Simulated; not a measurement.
# P interstitial in SrCd₂P₂: how the atoms around it move

A P interstitial in SrCd₂P₂, a crystal with space group P3̄m1: charge state +1, in a supercell of 41 atoms. The atoms were relaxed with LDA.

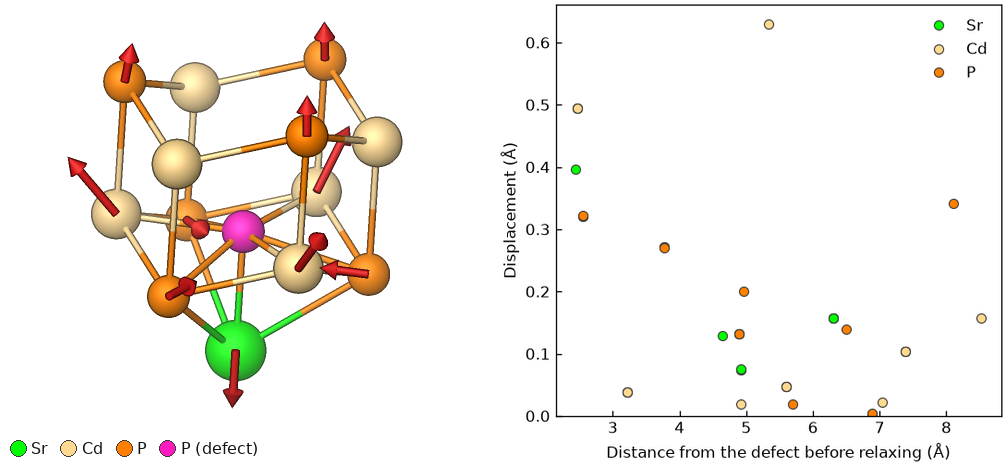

Left: the surroundings of the defect before relaxing, with arrows 3 times as long as the displacements. Right: how far each other atom moves.

The nearest neighbours of the P atom are one Sr, three Cd and three P. Some of them move toward it and others away: Sr from 2.45 Å to 2.86 Å; Cd from 2.46 Å to 2.84 Å; P from 2.55 Å to 2.24 Å. The largest displacement of another atom is 0.63 Å; beyond 4.3 Å, half the shortest distance between a defect and its periodic image, no atom moves by more than 0.63 Å.

The run (relaxation of atoms, LDA, Sr8Cd16P17, 41 atoms, charge +1, k-mesh 1×1×1, cutoff 420 eV) took 53 s on 4 threads of Arm Neoverse V1, shared host.
